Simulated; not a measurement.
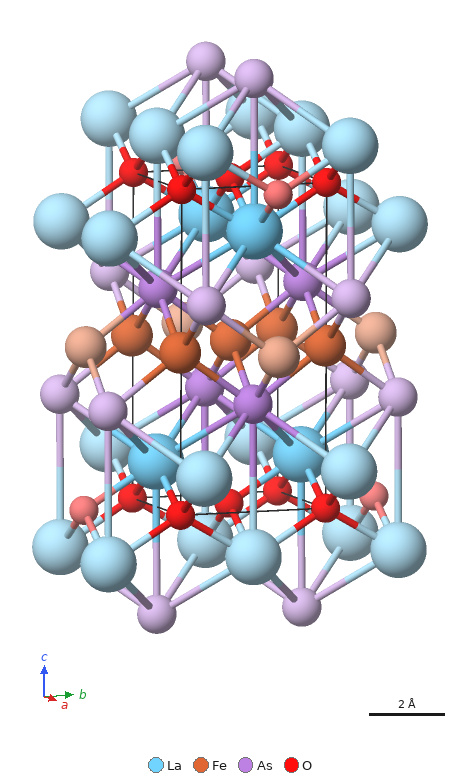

Fig. 1: The structure as given in the input (ball-and-stick view of the cell of the calculation, seen slightly off an axis; neighbours outside the cell are drawn fainter).

**Geometry relaxation, with input and output: LaFeAsO (part 1 of 3)**

The run: geometry relaxation of LaFeAsO (8 atoms in the cell). Method and program: DFT PBE+U, scalar-relativistic, plane waves, PAW, Ueff = 4 eV on Fe d, spin-polarised.

The structure derives from an entry of the Crystallography Open Database. Figures and captions count atoms from 1; the log counts them from 0 in places.

The program's output:
```
La: projections on atomic orbitals take those of the free atom [Kr 4d10] 4f0 5s2 5p6 5d1 6s2, of charge +0.00 (hamiltonian.pseudopotentials.projection_atoms); the dataset's partial waves leave at most 1.9e-5 of an orbital's norm unspanned inside its sphere
Fe: projections on atomic orbitals take those of the free atom [Ne] 3s2 3p6 3d6 4s2, of charge +0.00 (hamiltonian.pseudopotentials.projection_atoms); the dataset's partial waves leave at most 1.1e-6 of an orbital's norm unspanned inside its sphere
As: projections on atomic orbitals take those of the free atom [Ar] 3d10 4s2 4p3, of charge +0.00 (hamiltonian.pseudopotentials.projection_atoms); the dataset's partial waves leave at most 1.7e-6 of an orbital's norm unspanned inside its sphere
O: projections on atomic orbitals take those of the free atom [He] 2s2 2p4, of charge +0.00 (hamiltonian.pseudopotentials.projection_atoms); the dataset's partial waves leave at most 1.9e-8 of an orbital's norm unspanned inside its sphere
hamiltonian.hubbard.sites[].starting_ns: atoms 2, 3 take their starting occupation matrices from start.occupation_matrices, whose run converged (SHA-256 )
Engine: dft, x86_64-unknown-linux-gnu
Pseudopotentials: kind: paw
Pseudopotential: La, paw, valence charge 11, recommended cutoff 420 eV (normal), La.paw
Pseudopotential: Fe, paw, valence charge 16, recommended cutoff 420 eV (normal), Fe.paw
Pseudopotential: As, paw, valence charge 15, recommended cutoff 420 eV (normal), As.paw
Pseudopotential: O, paw, valence charge 6, recommended cutoff 420 eV (normal), O.paw
Functional definition: PBE
  parameter kappa = 0.804
  parameter beta = 0.06672455060314922
  exchange = pbe_x(kappa = kappa, mu = beta*pi^2/3)
  correlation = pbe_c(beta = beta)
Crystal: 8 atoms, lattice volume = 148.123 Å³
Basis set: ecut = 420 eV, 2901 PW (Γ), exchange–correlation on 60×60×120 points (8 copies of the dense FFT grid, shifted against one another)
Bands: 62, of which v1, the nominal top of the filled ones, is band 48 counted from 1 (47 counted from 0)
Symmetry: 1 space group operations
Space group: P1 (ITA 1), of the structure as read, at distance tolerance 5.3e-5 Å
Magnetic group: BNS 1.1 (UNI 1), of the structure as read, at distance tolerance 5.3e-5 Å
k-points: 40 of 72 (time reversal used)
Non-local potential: La, projectors of the file, l = 0: 3, l = 1: 2, l = 2: 2, l = 3: 3
Non-local potential: Fe, projectors of the file, l = 0: 3, l = 1: 2, l = 2: 3, l = 3: 1
Non-local potential: As, projectors of the file, l = 0: 2, l = 1: 2, l = 2: 3, l = 3: 1
Non-local potential: O, projectors of the file, l = 0: 2, l = 1: 2, l = 2: 1
PAW form: soft (Blöchl's): semilocal exchange-correlation on the pseudo side does not see the compensation charge
PAW one-centre angular grid: La, 590 points (default); XC on 64 Gauss nodes
PAW one-centre angular grid: Fe, 590 points (default); XC on 64 Gauss nodes
PAW one-centre angular grid: As, 590 points (default); XC on 64 Gauss nodes
PAW one-centre angular grid: O, 110 points (default); XC on 64 Gauss nodes
Initial density: superposition of atomic densities (chi_scale 0.1, normalization cell, long waves kept (reshape's long-wave potential 0.63 eV rms))
Starting moments: Σ|m| = 6.46 μB on 2 of 8 sites
Initial wavefunctions: pseudopotential atomic-orbital guess
Functional: x = pbe(κ = 0.804, μ = 0.2195149727645171), c = pbe(β = 0.06672455060314922)
SCF iter   1: F=—  HF=-32313.698002 eV  |F-HF|=—  |Δ(HF+E_count)|=         —  Δρ=5.10e-2 (↑3.52e-2 ↓5.10e-2)  dr2=1.25e1  dr2_m=4.70e-1  M=5.991 μB ∫|m|=6.263 μB  β_m=1.00  ethr=3.10e-3  ⟨swp⟩=6.1  Hψ=17514  notcnv=0
preconditioner: auto → Kerker (q_TF=auto, 2.538 Å⁻¹)  [metal: Δε(μ)=0.019 eV  Ē_g=9.387 eV  σ=0.050 eV  W_gap=0.21  n_scr=38 (ndim 8)  ℏωp=22.8 eV  f_vac=0.000  D(μ)=4.21/eV (n_scr^D=32)]
spin=Collinear: Kerker preconditioning applied to the charge; magnetization (m = ρ↑ − ρ↓) channel mixes plain (no charge-response kernel on spin).
SCF iter   2: F=—  HF=-32313.121431 eV  |F-HF|=—  |Δ(HF+E_count)|=   5.77e-1  Δρ=1.90e-2 (↑1.82e-2 ↓1.90e-2)  dr2=2.54e0  dr2_m=3.06e-2  M=6.000 μB ∫|m|=6.497 μB  β_m=1.00  ethr=3.10e-3  ⟨swp⟩=3.0  Hψ=8740  notcnv=0  defer=576
SCF iter   3: F=—  HF=-32313.125336 eV  |F-HF|=—  |Δ(HF+E_count)|=   3.91e-3  Δρ=1.18e-2 (↑1.18e-2 ↓1.14e-2)  dr2=1.42e0  dr2_m=1.71e-3  M=6.000 μB ∫|m|=6.567 μB  β_m=1.00  ethr=2.64e-3  ⟨swp⟩=2.1  Hψ=5544  notcnv=0  defer=598
SCF iter   4: F=—  HF=-32313.091287 eV  |F-HF|=—  |Δ(HF+E_count)|=   3.40e-2  Δρ=4.42e-3 (↑4.42e-3 ↓4.28e-3)  dr2=3.75e-1  dr2_m=1.10e-3  M=6.002 μB ∫|m|=6.609 μB  β_m=1.00  ethr=1.48e-3  ⟨swp⟩=3.2  Hψ=7334  notcnv=0  defer=598
SCF iter   5: F=—  HF=-32313.102229 eV  |F-HF|=—  |Δ(HF+E_count)|=   1.09e-2  Δρ=4.38e-3 (↑4.38e-3 ↓3.79e-3)  dr2=1.69e-1  dr2_m=6.81e-4  M=6.004 μB ∫|m|=6.632 μB  β_m=1.00  ethr=3.90e-4  ⟨swp⟩=2.6  Hψ=6359  notcnv=0  defer=593
SCF iter   6: F=—  HF=-32313.096883 eV  |F-HF|=—  |Δ(HF+E_count)|=   5.35e-3  Δρ=1.62e-3 (↑1.50e-3 ↓1.62e-3)  dr2=4.43e-2  dr2_m=1.49e-4  M=6.001 μB ∫|m|=6.643 μB  β_m=1.00  ethr=1.76e-4  ⟨swp⟩=3.7  Hψ=6287  notcnv=0  defer=593
SCF iter   7: F=—  HF=-32313.104716 eV  |F-HF|=—  |Δ(HF+E_count)|=   7.83e-3  Δρ=1.61e-3 (↑1.61e-3 ↓1.48e-3)  dr2=1.98e-2  dr2_m=3.87e-5  M=6.001 μB ∫|m|=6.650 μB  β_m=0.30  ethr=4.62e-5  ⟨swp⟩=2.7  Hψ=5805  notcnv=0  defer=581
Mixer restart at iter 7: flushing history
spin-set hold released at iteration 7 (site moments contracting): the magnetisation degrees of freedom join the quasi-Newton model from the next iteration; the mixer history was flushed
SCF iter   8: F=—  HF=-32313.112226 eV  |F-HF|=—  |Δ(HF+E_count)|=         —  Δρ=1.21e-3 (↑1.21e-3 ↓1.16e-3)  dr2=1.47e-2  dr2_m=2.76e-5  M=6.001 μB ∫|m|=6.653 μB  β_m=0.30  ethr=2.06e-5  ⟨swp⟩=2.3  Hψ=5463  notcnv=0  defer=565
SCF iter   9: F=—  HF=-32313.115975 eV  |F-HF|=—  |Δ(HF+E_count)|=   3.75e-3  Δρ=9.30e-4 (↑9.30e-4 ↓9.21e-4)  dr2=1.11e-2  dr2_m=2.31e-5  M=6.001 μB ∫|m|=6.655 μB  β_m=0.65  ethr=1.53e-5  ⟨swp⟩=1.0  Hψ=4396  notcnv=0  defer=565
SCF iter  10: F=—  HF=-32313.119299 eV  |F-HF|=—  |Δ(HF+E_count)|=   3.32e-3  Δρ=2.69e-4 (↑2.66e-4 ↓2.69e-4)  dr2=2.59e-3  dr2_m=6.42e-6  M=6.001 μB ∫|m|=6.662 μB  β_m=0.82  ethr=1.16e-5  ⟨swp⟩=2.8  Hψ=7227  notcnv=0  defer=564
SCF iter  11: F=—  HF=-32313.118961 eV  |F-HF|=—  |Δ(HF+E_count)|=   3.38e-4  Δρ=2.52e-4 (↑2.36e-4 ↓2.52e-4)  dr2=4.29e-4  dr2_m=4.01e-6  M=6.001 μB ∫|m|=6.666 μB  β_m=0.76  ethr=2.70e-6  ⟨swp⟩=2.1  Hψ=6779  notcnv=0  defer=562
SCF iter  12: F=—  HF=-32313.118926 eV  |F-HF|=—  |Δ(HF+E_count)|=   3.53e-5  Δρ=2.60e-4 (↑1.89e-4 ↓2.60e-4)  dr2=3.82e-4  dr2_m=5.35e-6  M=6.001 μB ∫|m|=6.666 μB  β_m=0.63  ethr=4.47e-7  ⟨swp⟩=2.0  Hψ=7433  notcnv=0  defer=562
SCF iter  13: F=—  HF=-32313.118886 eV  |F-HF|=—  |Δ(HF+E_count)|=   4.01e-5  Δρ=1.45e-4 (↑9.69e-5 ↓1.45e-4)  dr2=1.11e-4  dr2_m=2.54e-6  M=6.001 μB ∫|m|=6.666 μB  β_m=0.56  ethr=3.98e-7  ⟨swp⟩=2.0  Hψ=5799  notcnv=0  defer=562
SCF iter  14: F=—  HF=-32313.118877 eV  |F-HF|=—  |Δ(HF+E_count)|=   8.75e-6  Δρ=5.56e-5 (↑4.21e-5 ↓5.56e-5)  dr2=2.70e-5  dr2_m=8.39e-7  M=6.001 μB ∫|m|=6.666 μB  β_m=0.74  ethr=1.16e-7  ⟨swp⟩=2.0  Hψ=6173  notcnv=0  defer=562
SCF iter  15: F=—  HF=-32313.118884 eV  |F-HF|=—  |Δ(HF+E_count)|=   6.93e-6  Δρ=2.55e-5 (↑1.24e-5 ↓2.55e-5)  dr2=2.73e-6  dr2_m=1.88e-7  M=6.001 μB ∫|m|=6.666 μB  β_m=0.87  ethr=2.81e-8  ⟨swp⟩=2.1  Hψ=6492  notcnv=0  defer=561
SCF iter  16: F=—  HF=-32313.118889 eV  |F-HF|=—  |Δ(HF+E_count)|=   5.25e-6  Δρ=2.89e-5 (↑2.89e-5 ↓2.79e-5)  dr2=3.00e-6  dr2_m=1.82e-7  M=6.001 μB ∫|m|=6.666 μB  β_m=0.85  ethr=2.85e-9  ⟨swp⟩=2.4  Hψ=8355  notcnv=0  defer=561
SCF iter  17: F=—  HF=-32313.118892 eV  |F-HF|=—  |Δ(HF+E_count)|=   2.33e-6  Δρ=3.13e-5 (↑2.28e-5 ↓3.13e-5)  dr2=2.44e-6  dr2_m=1.29e-7  M=6.001 μB ∫|m|=6.665 μB  β_m=0.89  ethr=2.85e-9  ⟨swp⟩=2.0  Hψ=8242  notcnv=0  defer=561
SCF iter  18: F=—  HF=-32313.118895 eV  |F-HF|=—  |Δ(HF+E_count)|=   2.95e-6  Δρ=2.30e-5 (↑1.57e-5 ↓2.30e-5)  dr2=1.13e-6  dr2_m=9.20e-8  M=6.001 μB ∫|m|=6.665 μB  β_m=0.47  ethr=2.54e-9  ⟨swp⟩=2.3  Hψ=6754  notcnv=0  defer=561
SCF iter  19: F=—  HF=-32313.118898 eV  |F-HF|=—  |Δ(HF+E_count)|=   3.14e-6  Δρ=1.43e-5 (↑2.78e-6 ↓1.43e-5)  dr2=1.58e-7  dr2_m=6.63e-8  M=6.001 μB ∫|m|=6.665 μB  β_m=0.76  ethr=1.18e-9  ⟨swp⟩=2.5  Hψ=8450  notcnv=0  defer=561
SCF iter  20: F=—  HF=-32313.118902 eV  |F-HF|=—  |Δ(HF+E_count)|=   4.58e-6  Δρ=1.16e-5 (↑5.88e-6 ↓1.16e-5)  dr2=2.87e-7  dr2_m=3.00e-8  M=6.001 μB ∫|m|=6.665 μB  β_m=0.50  ethr=1.04e-10  ⟨swp⟩=13.7  Hψ=28763  notcnv=0
iter 21 did not close the SCF: its close was put off until two iterations running show no level that it waits for move by more than its bar (scf_convergence_deferred on its scf_iter line)
SCF iter  21: F=-32313.118904 eV  HF=-32313.118904 eV  |F-HF|=7.90e-9  |Δ(HF+E_count)|=   2.09e-6  Δρ=6.58e-6 (↑3.29e-6 ↓6.58e-6)  dr2=8.44e-8  dr2_m=9.79e-9  M=6.001 μB ∫|m|=6.664 μB  β_m=0.69  ethr=1.04e-10  ⟨swp⟩=4.3  Hψ=20140  notcnv=0
SCF iter  22: F=—  HF=-32313.118905 eV  |F-HF|=—  |Δ(HF+E_count)|=   9.61e-7  Δρ=7.26e-6 (↑4.97e-6 ↓7.26e-6)  dr2=1.90e-7  dr2_m=4.79e-9  M=6.001 μB ∫|m|=6.664 μB  β_m=0.54  ethr=8.79e-11  ⟨swp⟩=3.3  Hψ=9133  notcnv=0
SCF iter  23: F=-32313.118905 eV  HF=-32313.118905 eV  |F-HF|=7.08e-9  |Δ(HF+E_count)|=   4.35e-9  Δρ=1.63e-6 (↑1.28e-6 ↓1.63e-6)  dr2=1.36e-8  dr2_m=3.53e-10  M=6.001 μB ∫|m|=6.664 μB  ethr=8.79e-11  ⟨swp⟩=4.1  Hψ=19270  notcnv=0
SCF 1 converged in 23 iterations: F = -32313.118905 eV  dr2 = 1.36e-8
  greatest PAW one-centre occupation: 1.004 electrons in one spin orbital (limit 2), on the Fe atom at site 3 (counted from 0), in its partial waves of l = 1
relax step   1: F+E_penalty+E_count = -32313.11890528 eV  Δ(F+E_penalty+E_count) = +0.000e0 eV  max|allowed force component| = 4.569e-1 eV/Å  Δτ_max = 0.0000 Å  P = +1.616 GPa  Ω = 148.123 Å³  fix = [volume]  reactions: volume +1.616 GPa  (23 SCF iters, dr2 threshold 1.00e-7 eV, accepted)
Basis set: ecut = 420 eV, 2913 PW (Γ), exchange–correlation on 60×60×120 points (8 copies of the dense FFT grid, shifted against one another)
Initial density: handed on by an earlier stage of this run
Starting moments: Σ|m| = 6.46 μB on 2 of 8 sites; this step starts from the density that it was given
Initial wavefunctions: those handed on with the density
iter 1 solved again at ethr=1.33e-4 eV; its pass at ethr=3.10e-3 eV (dr2=1.28e-1 eV) is discarded
```

Run time: the PBE+U fixed-volume relaxation behind this (8 atoms in its input) took 10 min of wall time on 4 threads of Intel Xeon Platinum 8259CL (Skylake/Cascade Lake), with a peak memory of 1.2 GiB. Command: `dft run input.yaml --threads 4 --pin off --max-ram 10240MiB --backend cpu --events-out ev --progress --plain --runs-dir out`. The host was shared, and the program was a development build.
